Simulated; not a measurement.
Single-point calculation of Lu2CCl2

System: Lu2CCl2 (R-3m, 20 atoms in the cell).
Method: DFT, PBE, plane waves, PAW, no spin polarisation.

The structure derives from a Materials Project entry. Figures and captions count atoms from 1; the log counts them from 0 in places.

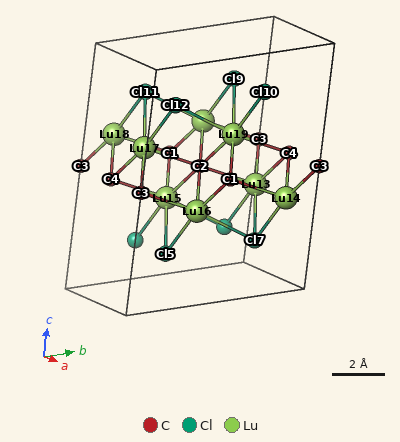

Figure 1. The input geometry (ball-and-stick view of the cell of the calculation, seen slightly off an axis; atoms are numbered from 1 in the order of the input). An atom can appear more than once, as a periodic image. Near neighbours in the periodic cell (some may lie outside the picture): C has 6 Lu at 2.45 Å; Cl has 3 Lu at 2.71 Å; Lu has 3 C at 2.45 Å and 3 Cl at 2.71 Å.

**The input**
```yaml
crystal:
  lattice:
    - [3.6109634982, -6.2543722432, -1.2e-09]
    - [7.2219269964, 0.0, 0.0]
    - [3.6109634982, -2.0847907496, 10.043264145]
  atoms:
    - { symbol: C, position: [0.0, 0.5, 0.5] }
    - { symbol: C, position: [0.5, 0.5, 0.5] }
    - { symbol: C, position: [0.0, 0.0, 0.5] }
    - { symbol: C, position: [0.5, 0.0, 0.5] }
    - { symbol: Cl, position: [0.7672997169, 0.2672997169, 0.1981008493] }
    - { symbol: Cl, position: [0.2672997169, 0.2672997169, 0.1981008493] }
    - { symbol: Cl, position: [0.7672997169, 0.7672997169, 0.1981008493] }
    - { symbol: Cl, position: [0.2672997169, 0.7672997169, 0.1981008493] }
    - { symbol: Cl, position: [0.2327002831, 0.7327002831, 0.8018991507] }
    - { symbol: Cl, position: [0.7327002831, 0.7327002831, 0.8018991507] }
    - { symbol: Cl, position: [0.2327002831, 0.2327002831, 0.8018991507] }
    - { symbol: Cl, position: [0.7327002831, 0.2327002831, 0.8018991507] }
    - { symbol: Lu, position: [0.37630665, 0.87630665, 0.37108005] }
    - { symbol: Lu, position: [0.87630665, 0.87630665, 0.37108005] }
    - { symbol: Lu, position: [0.37630665, 0.37630665, 0.37108005] }
    - { symbol: Lu, position: [0.87630665, 0.37630665, 0.37108005] }
    - { symbol: Lu, position: [0.62369335, 0.12369335, 0.62891995] }
    - { symbol: Lu, position: [0.12369335, 0.12369335, 0.62891995] }
    - { symbol: Lu, position: [0.62369335, 0.62369335, 0.62891995] }
    - { symbol: Lu, position: [0.12369335, 0.62369335, 0.62891995] }
basis:
  ecutwfc: "250 eV"
  xc_grid: 2
kpoints:
  mp_grid: { grid: [3, 3, 3], shift: [0.0, 0.0, 0.0] }
hamiltonian:
  xc: pbe
scf:
  occupations: { method: gaussian, width: 0.02 }
output:
  forces: true
  eigenvalues: true
  stress: true
```

Command:
```bash
dft run input.yaml --threads 8 --pin off --max-ram 14336MiB --backend cpu --events-out ev --progress --plain --runs-dir out
```

**Log**
```
Warning: basis.ecutwfc = 250 eV is below the records' recommended 420 eV, and the density's cutoff is lower with it unless basis.ecutrho_ratio is high enough to keep the records' density cutoff: compare with a run at a higher cutoff
Engine: dft, aarch64-unknown-linux-gnu
Pseudopotentials: kind: paw
Pseudopotential: C, paw, valence charge 4, recommended cutoff 420 eV (normal), C.paw
Pseudopotential: Cl, paw, valence charge 7, recommended cutoff 420 eV (normal), Cl.paw
Pseudopotential: Lu, paw, valence charge 25, recommended cutoff 420 eV (normal), Lu.paw
Functional definition: PBE
  parameter kappa = 0.804
  parameter beta = 0.06672455060314922
  exchange = pbe_x(kappa = kappa, mu = beta*pi^2/3)
  correlation = pbe_c(beta = beta)
Crystal: 20 atoms, lattice volume = 453.640 Å³
Basis set: ecut = 250 eV, 4087 PW (Γ), exchange–correlation on 80×80×120 points (8 copies of the dense FFT grid, shifted against one another)
Bands: 164, of which v1, the nominal top of the filled ones, is band 136 counted from 1 (135 counted from 0)
Symmetry: 48 space group operations
Space group: R-3m (ITA 166), of the structure as read, at distance tolerance 7.7e-5 Å
k-points: 6 of 27
Non-local potential: C, projectors of the file, l = 0: 2, l = 1: 2, l = 2: 1
Non-local potential: Cl, projectors of the file, l = 0: 2, l = 1: 2, l = 2: 2
Non-local potential: Lu, projectors of the file, l = 0: 3, l = 1: 2, l = 2: 2, l = 3: 3
PAW form: soft (Blöchl's): semilocal exchange-correlation on the pseudo side does not see the compensation charge
PAW one-centre angular grid: C, 110 points (default); XC on 64 Gauss nodes
PAW one-centre angular grid: Cl, 110 points (default); XC on 64 Gauss nodes
PAW one-centre angular grid: Lu, 590 points (default); XC on 64 Gauss nodes
Initial density: superposition of atomic densities (neutral atoms: chi_scale 0, normalization atom), corrected by the library's trained network
Initial wavefunctions: pseudopotential atomic-orbital guess
Functional: x = pbe(κ = 0.804, μ = 0.2195149727645171), c = pbe(β = 0.06672455060314922)
SCF iter   1: F=—  HF=-127522.234855 eV  |F-HF|=—  |Δ(HF+E_count)|=         —  Δρ=9.43e-3  dr2=1.52e-1  ethr=1.77e-3  ⟨swp⟩=6.3  Hψ=3467  notcnv=0  defer=62
preconditioner: auto → Resta (q_TF=auto, 2.505 Å⁻¹)  ε∞=5.5  [insulator: Δε(μ)=0.888 eV  Ē_g=13.160 eV  σ=0.020 eV  W_gap=1.00  n_scr=116 (ndim 8)  ℏωp=27.9 eV  f_vac=0.194  D(μ)=0.00/eV (n_scr^D=0)  ε∞_Penn≈5.5]
SCF iter   2: F=—  HF=-127520.972137 eV  |F-HF|=—  |Δ(HF+E_count)|=    1.26e0  Δρ=1.25e-2  dr2=4.96e-1  ethr=5.59e-5  ⟨swp⟩=5.0  Hψ=3240  notcnv=0  defer=135
SCF iter   3: F=—  HF=-127520.873685 eV  |F-HF|=—  |Δ(HF+E_count)|=   9.85e-2  Δρ=5.19e-3  dr2=8.42e-2  ethr=5.59e-5  ⟨swp⟩=2.0  Hψ=1935  notcnv=0  defer=135
SCF iter   4: F=—  HF=-127520.837255 eV  |F-HF|=—  |Δ(HF+E_count)|=   3.64e-2  Δρ=1.28e-3  dr2=9.09e-3  ethr=3.10e-5  ⟨swp⟩=2.0  Hψ=1458  notcnv=0  defer=99
automatic band count: iteration 4 solves 158 bands in place of 164: the levels show a gap, and the empty bands left out lie too high to hold charge; the band table lists the bands solved (type scf.n_extra_bands for more)
SCF iter   5: F=—  HF=-127520.834289 eV  |F-HF|=—  |Δ(HF+E_count)|=   2.97e-3  Δρ=2.43e-4  dr2=2.49e-4  ethr=3.34e-6  ⟨swp⟩=2.0  Hψ=1625  notcnv=0  defer=99
SCF iter   6: F=—  HF=-127520.834786 eV  |F-HF|=—  |Δ(HF+E_count)|=   4.97e-4  Δρ=8.87e-5  dr2=6.13e-5  ethr=9.15e-8  ⟨swp⟩=2.0  Hψ=1655  notcnv=0  defer=99
SCF iter   7: F=—  HF=-127520.835489 eV  |F-HF|=—  |Δ(HF+E_count)|=   7.03e-4  Δρ=2.67e-5  dr2=6.73e-6  ethr=2.25e-8  ⟨swp⟩=2.0  Hψ=1655  notcnv=0  defer=99
SCF iter   8: F=—  HF=-127520.835489 eV  |F-HF|=—  |Δ(HF+E_count)|=   3.81e-8  Δρ=8.10e-6  dr2=9.52e-7  ethr=2.47e-9  ⟨swp⟩=2.2  Hψ=1413  notcnv=0  defer=99
SCF iter   9: F=-127520.835489 eV  HF=-127520.835489 eV  |F-HF|=1.98e-9  |Δ(HF+E_count)|=   9.48e-8  Δρ=1.77e-6  dr2=2.35e-8  ethr=3.68e-11  ⟨swp⟩=10.2  Hψ=4715  notcnv=0
SCF 1 converged in 9 iterations: F = -127520.835489 eV  dr2 = 2.35e-8
  greatest PAW one-centre occupation: 0.998 electrons in one spin orbital (limit 2), on the Lu atom at site 19 (counted from 0), in its partial waves of l = 0
SCF converged after 9 iterations
Free energy (F): -127520.835489 eV
Harris-Foulkes:  -127520.835489 eV  (|F-HF|=1.98e-9)
Internal energy: -127520.835489 eV  (E = F + TS)
E sigma→0 (E₀):  -127520.835489 eV
Fermi energy:    8.666475 eV
--- Per-component energies (eV) ---
  E_band       = -928.961401
  E_kinetic    = 5006.918432
  E_local      = -89658.414523  (includes V_loc(G=0)·N_el)
  E_nonlocal   = 5161.530151
  E_hartree    = 39742.443181
  E_xc         = -2807.433461
  E_vxc        = -3297.561592  (∫ρ·V_xc dr)
  E_paw        = -64866.444552  (= ΣΔE_a)
  E_vpaw       = 2373.654239  (= ΣTr[D̂ρ^β])
  E_aug_tail   = -0.004081  (compensation charges beyond the density's cutoff)
  E_ewald      = -20099.430636
  E_smearing   = -0.000000  (= −TS)
  E_closure    = 0.000000  (closes the sum)
  Σ components = -127520.835489   (vs F -127520.835489, Δ=0.00e0)
--- Forces (eV/Å), atoms counted from 1 ---
  atom   1  C      0.00000000    -0.00000000    -0.00000000
  atom   2  C      0.00000000    -0.00000000    -0.00000000
  atom   3  C      0.00000000     0.00000000     0.00000000
  atom   4  C     -0.00000000     0.00000000     0.00000000
  atom   5  Cl     0.00000000     0.00000000    -0.07335298
  atom   6  Cl     0.00000000     0.00000000    -0.07335298
  atom   7  Cl     0.00000000     0.00000000    -0.07335298
  atom   8  Cl     0.00000000     0.00000000    -0.07335298
  atom   9  Cl    -0.00000000    -0.00000000     0.07335298
  atom  10  Cl    -0.00000000    -0.00000000     0.07335298
  atom  11  Cl    -0.00000000    -0.00000000     0.07335298
  atom  12  Cl    -0.00000000    -0.00000000     0.07335298
  atom  13  Lu    -0.00000000    -0.00000000     0.09986174
  atom  14  Lu    -0.00000000    -0.00000000     0.09986174
  atom  15  Lu    -0.00000000    -0.00000000     0.09986174
  atom  16  Lu    -0.00000000    -0.00000000     0.09986174
  atom  17  Lu     0.00000000     0.00000000    -0.09986174
  atom  18  Lu     0.00000000     0.00000000    -0.09986174
  atom  19  Lu     0.00000000     0.00000000    -0.09986174
  atom  20  Lu     0.00000000     0.00000000    -0.09986174
  max |Σ_I F_I| component: 8.33e-17 eV/Å
--- Stress (GPa, compression-positive) ---
        0.507750       0.000000       0.000000
        0.000000       0.507750       0.000000
       -0.000000       0.000000       0.444831
  P = ⅓ Tr σ = 0.4868 GPa (4.868 kbar)
--- Band table (eV; the first three rows and the last of 6) ---
  k-point 0: bands = ["-46.8440", "-46.8236", "-46.8236", "-46.8236", "-46.8191", "-46.8162", "-46.8162", "-46.8162", "-17.7064", "-17.7064", "-17.7064", "-17.7041", "-17.6508", "-17.6508", "-17.6508", "-17.4472", "-17.4472", "-17.4472", "-17.4433", "-17.4433", "-17.4433", "-17.3625", "-17.3622", "-17.3622", "-17.3622", "-17.3487", "-17.3487", "-17.3300", "-17.3300", "-17.3300", "-17.2921", "-17.2921", "-7.4134", "-7.3483", "-7.0014", "-7.0014", "-7.0014", "-7.0004", "-7.0004", "-7.0004", "-0.7353", "0.1622", "0.1622", "0.1622", "3.0887", "3.0887", "3.0887", "3.2408", "3.2408", "3.2408", "3.2410", "3.3230", "3.3518", "3.3518", "3.3902", "3.3902", "3.3902", "3.3971", "3.3971", "3.3971", "3.3999", "3.4173", "3.4173", "3.4336", "3.4336", "3.4336", "3.4363", "3.4363", "3.4363", "3.4370", "3.4370", "3.4370", "3.4388", "3.4405", "3.4405", "3.4405", "3.4442", "3.4442", "3.4442", "3.4593", "3.4593", "3.4664", "3.4664", "3.4664", "3.4740", "3.4740", "3.4743", "3.4743", "3.4743", "3.4788", "3.4788", "3.4788", "3.4889", "3.4889", "3.4889", "3.4907", "3.4907", "3.4907", "3.4911", "3.4956", "3.5032", "3.5032", "3.5032", "3.5558", "3.5563", "3.5563", "3.5563", "4.3578", "4.3578", "4.3578", "4.4346", "4.5981", "4.5981", "4.5981", "4.9504", "4.9504", "4.9504", "5.0589", "5.0589", "5.0589", "5.2965", "5.2965", "5.4657", "5.4657", "6.3336", "6.3336", "6.3336", "7.1814", "7.6747", "7.6747", "7.6747", "8.0443", "8.0443", "8.0443", "8.1819", "8.1819", "9.1636", "9.1636", "9.1636", "11.4374", "11.4374", "11.7232", "12.1980", "12.3695", "12.7427", "12.7427", "12.7427", "13.5404", "13.5404", "13.6372", "13.6372", "13.6372", "13.6478", "13.6478", "14.3256", "14.3256", "14.3256", "14.3875"]
  k-point 1: bands = ["-46.8430", "-46.8234", "-46.8234", "-46.8234", "-46.8198", "-46.8159", "-46.8159", "-46.8159", "-17.7069", "-17.7063", "-17.7063", "-17.7063", "-17.6499", "-17.6499", "-17.6499", "-17.4465", "-17.4465", "-17.4465", "-17.4434", "-17.4434", "-17.4434", "-17.3620", "-17.3620", "-17.3620", "-17.3611", "-17.3492", "-17.3492", "-17.3296", "-17.3296", "-17.3296", "-17.2899", "-17.2899", "-7.3986", "-7.3637", "-7.0070", "-7.0070", "-7.0070", "-6.9947", "-6.9947", "-6.9947", "-0.7305", "0.1619", "0.1619", "0.1619", "3.0868", "3.0868", "3.0868", "3.2318", "3.2440", "3.2440", "3.2440", "3.2901", "3.3664", "3.3664", "3.3950", "3.3950", "3.3950", "3.3980", "3.3980", "3.3980", "3.4160", "3.4160", "3.4168", "3.4305", "3.4305", "3.4305", "3.4323", "3.4410", "3.4410", "3.4410", "3.4436", "3.4436", "3.4437", "3.4437", "3.4437", "3.4448", "3.4448", "3.4448", "3.4480", "3.4480", "3.4480", "3.4719", "3.4719", "3.4719", "3.4765", "3.4765", "3.4765", "3.4769", "3.4802", "3.4802", "3.4810", "3.4810", "3.4810", "3.4895", "3.4895", "3.4895", "3.4897", "3.4897", "3.4897", "3.4927", "3.5015", "3.5024", "3.5024", "3.5024", "3.5846", "3.5846", "3.5846", "4.3707", "4.3707", "4.3707", "4.5337", "4.5337", "4.5337", "4.6189", "4.9675", "4.9675", "4.9675", "5.0442", "5.0442", "5.0442", "5.2932", "5.2932", "5.4721", "5.4721", "6.3752", "6.3752", "6.3752", "7.0225", "7.6805", "7.6805", "7.6805", "8.0459", "8.0459", "8.0459", "8.1757", "8.1757", "9.1515", "9.1515", "9.1515", "11.4410", "11.4410", "11.7592", "12.2980", "12.6712", "12.6965", "12.6965", "12.6965", "13.5556", "13.5556", "13.6542", "13.6542", "13.8031", "13.8031", "13.8031", "14.1510", "14.3297", "14.3297", "14.3297"]
  k-point 2: bands = ["-46.8396", "-46.8290", "-46.8234", "-46.8234", "-46.8179", "-46.8158", "-46.8158", "-46.8156", "-17.6778", "-17.6664", "-17.6664", "-17.6548", "-17.6269", "-17.6269", "-17.6082", "-17.5047", "-17.5047", "-17.4646", "-17.4547", "-17.4296", "-17.4296", "-17.4201", "-17.3743", "-17.3719", "-17.3719", "-17.3620", "-17.3437", "-17.3437", "-17.3373", "-17.3241", "-17.3185", "-17.2993", "-7.3072", "-7.2635", "-7.1026", "-7.0884", "-7.0045", "-7.0045", "-6.9948", "-6.9948", "-0.5275", "-0.0889", "0.1541", "0.1541", "3.2811", "3.2811", "3.2848", "3.2904", "3.3182", "3.3182", "3.3286", "3.3413", "3.3614", "3.3754", "3.3920", "3.3920", "3.3935", "3.3977", "3.3977", "3.4020", "3.4066", "3.4121", "3.4157", "3.4194", "3.4198", "3.4198", "3.4269", "3.4269", "3.4294", "3.4294", "3.4393", "3.4418", "3.4429", "3.4445", "3.4445", "3.4457", "3.4457", "3.4535", "3.4592", "3.4592", "3.4610", "3.4618", "3.4632", "3.4641", "3.4641", "3.4674", "3.4690", "3.4708", "3.4708", "3.4719", "3.4745", "3.4745", "3.4767", "3.4770", "3.4825", "3.4882", "3.4886", "3.4886", "3.4928", "3.4928", "3.6295", "3.6295", "3.6989", "3.6989", "3.8127", "3.8415", "3.9585", "4.2074", "4.2245", "4.4009", "4.4289", "4.4289", "4.4606", "4.4606", "4.6875", "4.6875", "4.7015", "4.7015", "4.8211", "4.9876", "5.0795", "5.1472", "5.2541", "5.3549", "6.5407", "6.5407", "6.7594", "7.2514", "7.4190", "7.4190", "7.4501", "7.4904", "7.6584", "7.6584", "8.0360", "8.0788", "9.5712", "10.2735", "10.2735", "10.6073", "11.9619", "12.0011", "12.1846", "12.1846", "12.5516", "12.8018", "12.9509", "13.0532", "13.3083", "13.3083", "13.3385", "13.4920", "13.5467", "13.6688", "13.9952", "13.9952", "14.0106", "14.1978"]
  k-point 5: bands = ["-46.8320", "-46.8320", "-46.8319", "-46.8175", "-46.8171", "-46.8163", "-46.8163", "-46.8160", "-17.6480", "-17.6480", "-17.6473", "-17.6105", "-17.6105", "-17.5979", "-17.5544", "-17.5544", "-17.5543", "-17.4757", "-17.4757", "-17.4753", "-17.4434", "-17.3842", "-17.3842", "-17.3830", "-17.3745", "-17.3730", "-17.3416", "-17.3416", "-17.3408", "-17.3214", "-17.3211", "-17.3211", "-7.1542", "-7.1502", "-7.1502", "-7.1349", "-7.1349", "-7.1309", "-6.9506", "-6.9506", "-0.2027", "-0.2026", "-0.2026", "0.2758", "3.3321", "3.3381", "3.3381", "3.3440", "3.3440", "3.3630", "3.3653", "3.3688", "3.3757", "3.3757", "3.3775", "3.3905", "3.3907", "3.3949", "3.3949", "3.3973", "3.4127", "3.4127", "3.4170", "3.4170", "3.4195", "3.4211", "3.4214", "3.4214", "3.4277", "3.4299", "3.4314", "3.4314", "3.4314", "3.4369", "3.4492", "3.4492", "3.4511", "3.4525", "3.4530", "3.4591", "3.4591", "3.4605", "3.4643", "3.4643", "3.4661", "3.4661", "3.4661", "3.4691", "3.4692", "3.4765", "3.4775", "3.4775", "3.4794", "3.4808", "3.4808", "3.4864", "3.4866", "3.5048", "3.5079", "3.5095", "3.9171", "3.9416", "3.9638", "4.0074", "4.0899", "4.0925", "4.0925", "4.1041", "4.1287", "4.1287", "4.2955", "4.2955", "4.3206", "4.3345", "4.3345", "4.3530", "4.5585", "4.5600", "5.0311", "5.0311", "5.0415", "5.0740", "5.0884", "5.0884", "6.7568", "6.7663", "6.9774", "7.0004", "7.0004", "7.3629", "7.3629", "7.3741", "7.7413", "7.7413", "7.7454", "7.7793", "10.5892", "10.5892", "10.6572", "11.2491", "11.2491", "11.2525", "11.8170", "12.1668", "12.1685", "12.9848", "13.2003", "13.2003", "13.4826", "13.4912", "13.4912", "13.6379", "13.6379", "13.6616", "13.7115", "13.8066", "13.8066", "13.9852"]
```

**Summary**

```tsv
quantity	value
outcome	converged
space group (tolerance 0.01 Å)	R-3m (166)
electrons treated	272
free energy	−127520.8355 eV
Fermi energy	8.666 eV
gap on the k-point mesh	0.97 eV
pressure	0.49 GPa
largest force (length of the vector)	0.100 eV/Å
hardware	8 threads of Arm Neoverse V2, 24 GiB of memory available, shared host
wall time	2.1 s (CPU time 15 s)
peak memory	1.1 GiB
```

**Notes**

Settings chosen away from the usual ones: basis.ecutwfc set to 250 eV (from 420); kpoints.mp_grid.grid set to [3, 3, 3] (from [2, 2, 2]). These settings are looser than, or depart from, a standard set-up, so the numbers are not reference values for this system. The program warns: the cutoff is below the recommended one. So coarse a mesh can miss the band edges, so the true gap of this method can be much smaller, or zero.
